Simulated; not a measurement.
# Te_F in LiF (Fm-3m), charge −1, part 2 of 2

How does the lattice of LiF (Fm-3m) respond to Te_F at charge −1, and which states lie at the filling edge? The model is a cell of 54 host atoms with 1 F taken out and 1 Te put in.

Plane-wave PAW DFT, PBEsol; relaxation and single points of a defect supercell at fixed charge in a uniform background.

So far: Starting point; Relaxing the atoms, PBEsol.

## (3) Single point on the relaxed structure

Level of this step: plane-wave PAW DFT, PBEsol; single point of a charged defect supercell on the structure relaxed with PBEsol; PAW set soft_1.

The relaxed structure is kept and the sampling changed to a 2×2×2 shifted mesh. This run also reports how far each state near the gap is spread.

The sampling is now a 2×2×2 shifted mesh.

The input, qm1.point/input.yaml:

```yaml
crystal:
  checkpoint: "../qm1.relax.run"
  host: checkpoint
total_charge: -1
basis:
  ecutwfc: 420
  xc_grid: 2
hamiltonian:
  xc: pbesol
  pseudopotentials: { kind: paw, paw: { folder: soft_1 }, xc_functional: pbe }
kpoints:
  mp_grid: { grid: [2, 2, 2], shift: [0.5, 0.5, 0.5] }
scf:
  occupations: { method: fermi_dirac, width: 0.01 }
  max_iter: 100
output:
  forces: true
  eigenvalues: true
  charged_corrections:
    epsilon: 2.09
    static_epsilon: 9.46
    defect_position: [0.5, 0.5, 0.5]
  eigenstates: { localisation: true }
  populations: true
  band_densities: [{ bands: [v1, v1] }, { bands: [c1, c1] }]
  write_density: true
  write_potential: true
  volumetric_format: npy
  elf: true
checkpoint:
  read: "../qm1.relax.run"
  write: "../qm1.point.run"
  compress: false
  write_wavefunctions: false
  write_every: 100000
```

The run is started by

```sh
dft run input.yaml --threads 4 --pin off --max-ram 7536MiB --backend cpu --events-out ev --progress --plain --runs-dir out
```

Numbers of over 12 decimals in the logs are rounded to 6 here.

The log of the run:

```text
[...]
crystal.checkpoint: the structure is that of <dir>, a `relax` run, at its step 13: its result, under pbesol at a charge of -1 e; 54 atoms read, 0 with a starting moment; crystal.structure_sha256 for this input is
[...]
Crystal: 54 atoms, lattice volume = 434.138 Å³
Basis set: ecut = 420 eV, 8441 PW (Γ), exchange–correlation on 120×120×120 points (8 copies of the dense FFT grid, shifted against one another)
Bands: 194, of which v1, the nominal top of the filled ones, is band 140 counted from 1 (139 counted from 0)
Symmetry: 1 space group operations
[...]
k-points: 4 of 8 (time reversal used)
[...]
Stability of the state it starts from, as read at its close in the unpolarized treatment: not read negative (Ritz values of 1 − χ₀K, real part plus size of imaginary part, from 1.1 to 1.9, by its mixing steps under no symmetry)
[...]
iter 1 solved again at ethr=1.46e-6 eV; its pass at ethr=3.10e-3 eV (dr2=4.10e-3 eV) is discarded
[...]
SCF iter   6: F=-33263.412989 eV  HF=-33263.412990 eV  |F-HF|=3.59e-8  |Δ(HF+E_count)|=   2.66e-8  Δρ=4.84e-6  dr2=6.85e-8  ethr=3.57e-11  ⟨swp⟩=18.8  Hψ=6895  notcnv=0
SCF 1 converged in 6 iterations: F = -33263.412989 eV  dr2 = 6.85e-8
[...]
SCF converged after 6 iterations
Free energy (F): -33263.412989 eV
[...]
Internal energy: -33263.412989 eV  (E = F + TS)
E sigma→0 (E₀):  -33263.412989 eV
Fermi energy:    8.693113 eV
[...]
--- Forces (eV/Å), atoms counted from 1 ---
  atom   1  Li    -0.00087219    -0.00112157     0.00057229
  atom   2  F      0.00002268     0.00032279     0.00123867
  [... 25 atoms left out ...]
  atom  28  Te     0.07811128     0.08574239     0.05504247
  atom  29  Li    -0.00301352    -0.00334461    -0.02186740
  atom  30  F      0.00832468     0.00717093     0.00191491
  [... 2 atoms left out ...]
  atom  33  Li    -0.00456840    -0.00959340    -0.00073541
  atom  34  F      0.00073441    -0.00249112     0.00260340
  atom  35  Li    -0.01053749    -0.00225803    -0.00496703
  [... 9 atoms left out ...]
  atom  45  Li    -0.01016239    -0.00240405    -0.00378330
  atom  46  F     -0.00130938     0.00289477     0.00342592
  atom  47  Li    -0.00102588    -0.00948749    -0.00278231
  [... 3 atoms left out ...]
  atom  51  Li     0.00657796     0.00350838    -0.00566159
  [... 3 atoms left out ...]
  max |Σ_I F_I| component: 2.86e-5 eV/Å
--- Charged-cell corrections in eV (Makov–Payne, q = -1.000 e, ε = 2.090 of the electrons, 9.460 with the ions) ---
[...]
E_corr1          = +1.314032  (monopole, q²α_M/2εL)
  F Makov-Payne    = n/a  (the rows are of the electrons' constant alone; dft place-levels tells what screens the charge)
[...]
--- Band table (eV) ---
[...]
[... further k-points left out ...]
--- Löwdin populations: 54 sites ---
  site symbol       q [e]
     0     Li      2.2213
     1      F      7.7210
  [... 25 atoms left out ...]
    27     Te     17.1019
    28     Li      2.2681
    29      F      7.7267
  [... 2 atoms left out ...]
    32     Li      2.2724
    33      F      7.7265
    34     Li      2.2633
  [... 9 atoms left out ...]
    44     Li      2.2720
    45      F      7.7265
    46     Li      2.2629
  [... 3 atoms left out ...]
    50     Li      2.2672
  [... 3 atoms left out ...]
  spilling = 0.006089 (of n_electrons = 280.000000)
--- Band densities, each state counted as filled ---
  window                                       electrons  max residual (eV)  cut levels
  bands: [v1, v1]                               2.000000             1.7e-9           0
  bands: [c1, c1]                               2.000000             1.4e-4           0
```

Wall time 28 s (4 threads of Arm Neoverse V1, shared host); peak memory 1.8 GiB; 1.8 min of CPU time.

Under PBEsol at a 2×2×2 shifted mesh the largest force component on this structure is 0.09 eV/Å.

From eigenstates.tsv, first k-point; energies on the run's zero. The participation number counts the atoms that a state is spread over, of 54; bands count from 0.

```tsv
spin	band	energy (eV)	occupation	participation	largest share on	share
both	134	1.769	2.00	9.8	F26	0.23
both	135	1.779	2.00	5.6	F26	0.37
both	136	1.862	2.00	3.9	F26	0.45
both	137	6.182	2.00	4.2	Te28	0.47
both	138	6.203	2.00	4.1	Te28	0.46
both	139	6.290	2.00	4.1	Te28	0.46
both	140	11.097	0.00	49.6	F6	0.03
both	141	12.053	0.00	41.6	F2	0.04
both	142	12.136	0.00	46.5	Li27	0.04
both	143	12.232	0.00	34.8	Li33	0.05
both	144	12.351	0.00	37.7	F30	0.05
```

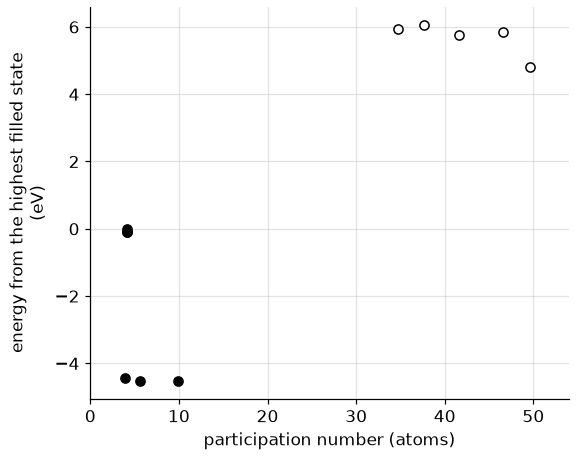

States next to the filling edge at the first k-point: energy against spread. Filled marks are occupied, open marks empty.

Under PBEsol at the first k-point of a 2×2×2 shifted mesh, the highest filled state is spread over 4 of 54 atoms, and the lowest empty one, 4.81 eV above it, is spread over 50 of 54 atoms.

Valence electrons by atom (Löwdin), nearest atoms first, with the excess over far atoms of the same element, which can also hold differences between inequivalent host sites (the log counts sites from 0):

```tsv
atom	distance from the centre (Å)	electrons	excess
Te28	0.35	17.102	-
Li47	2.15	2.263	0.040
Li35	2.16	2.263	0.041
Li29	2.30	2.268	0.045
Li51	2.31	2.267	0.045
Li45	2.48	2.272	0.049
Li33	2.50	2.272	0.050
F30	2.82	7.727	0.005
```

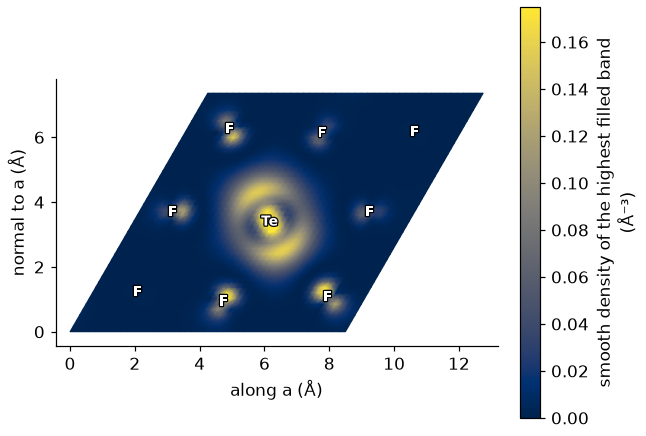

Smooth density of the highest filled band in the ac plane at fractional y = 0.500, through the centre, with atoms of F and Te within 0.45 Å of it.

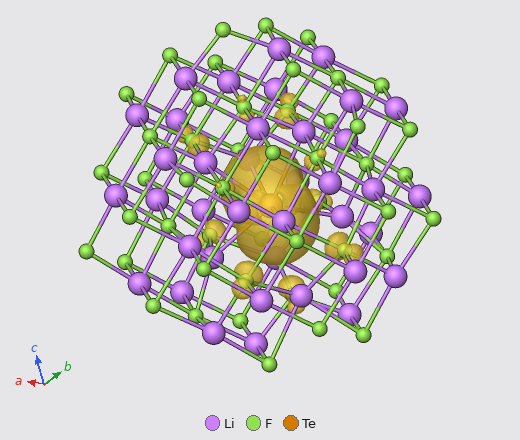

Surface of smooth density of the highest filled band = 0.034 Å⁻³, which holds about 70 % of the integral of its size. Atoms within 5.5 Å of the centre are drawn.

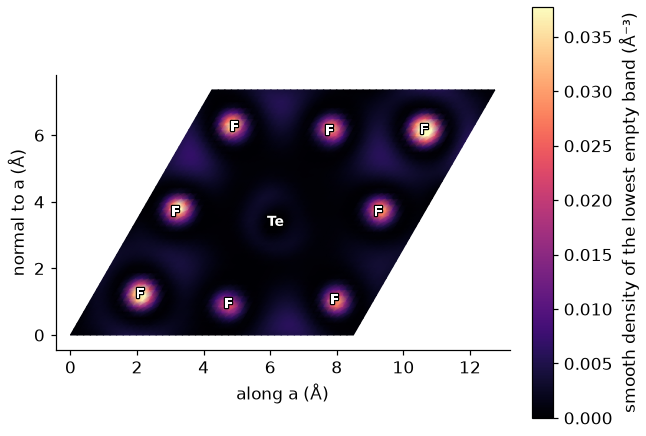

Smooth density of the lowest empty band in the ac plane at fractional y = 0.500, through the centre, with atoms of F and Te within 0.45 Å of it.

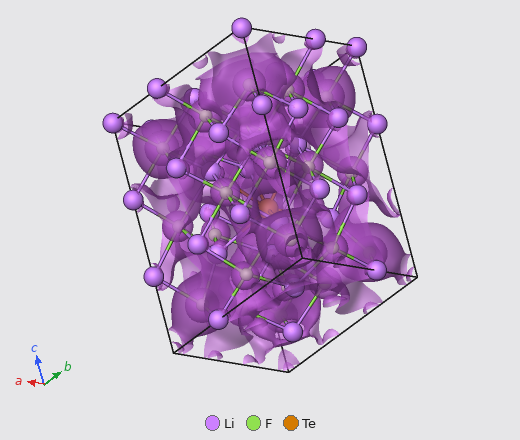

Surface of smooth density of the lowest empty band = 0.005 Å⁻³, which holds about 70 % of the integral of its size. Bonds to atoms that aren't drawn are left out.

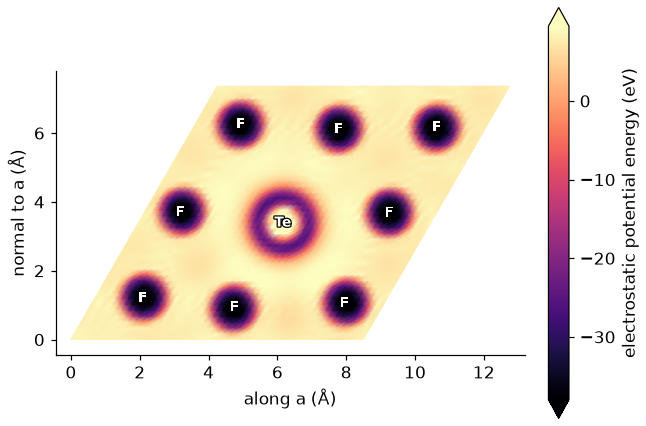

Electrostatic potential energy in the ac plane at fractional y = 0.500, through the centre, with atoms of F and Te within 0.45 Å of it. With pseudopotentials it is smooth inside the atoms' cores, unlike the true potential.

From the caveats of place-levels on the PBEsol run of this state at a 2×2×2 shifted mesh, each cut to its opening words:

- charge −1: its alignment with the host at atomic sites is doubtful: the cell is too small to show whether the defect's potential has decayed: take a larger one
- charge −1: the far atoms show a dipole or second moment of the defect's charge, for which the correction takes or leaves out 0.485 eV: further moments aren't read, and [...]

## (4) What came out

```
charge                                                                 : −1
total moment                                                           : none, the run has no spin polarisation
energy gained in the first finished relaxation of this state as set up : 6.22 eV, from the randomly displaced start
largest displacement from the ideal sites                              : 0.68 Å
neighbours of Te28                                                     : Li 2.30, Li 2.30, Li 2.35, Li 2.36, Li 2.42, Li 2.42 Å
correction by place-levels, image charge and alignment (PBEsol)        : -0.48 eV
move of Te28 off its site                                              : 0.35 Å
highest filled state at the first k-point                              : spread over 4 of 54 atoms
lowest empty state at the first k-point                                : 4.81 eV above it, spread over 50 of 54 atoms
```

At charge −1 the cell relaxes by 6.22 eV from its start (a figure that depends in part on that start) in its first finished relaxation; after the last one (PBEsol) atoms stand up to 0.68 Å from the ideal sites; at the first k-point the highest filled state is spread over 4 of 54 atoms and the lowest empty one lies 4.81 eV above it. place-levels (PBEsol) holds charge −1 at 0 μB, and puts (0/−1) at 4.70 eV above the valence top, with a gap of 9.06 eV. The energy fell by 6.218 eV from the randomly displaced start; against the sites as typed, Li33 ends farthest off, by 0.68 Å, once the mean shift is taken out. Against a neutral run at the same places, place-levels reads the difference in charge as narrow (1.07 Å where it is widest against the cell, wide from 1.20 Å); the carrier so read can be that of either run. Limits: the images are only 8.5 Å apart; PBEsol makes the gap too small and tends to spread out bound carriers; spin–orbit coupling, which can matter with heavy atoms, is left out.

[Logs are printed without paths, hosts, clocks, repeated set-up lines and the standing remarks that a program may print on its own settings, such as how far it seeks lower states.]

[Hosts, paths, dates, database ids (printed as entryN), source tags and the programs' standing remarks are cut or masked in the printed files.]

[A defect's name tells the site on which it was built; relaxed atoms can leave that site.]

[For some hosts the program warned that the k-mesh of the response run may be too coarse for force constants and the static dielectric constant; such warnings are not shown here.]
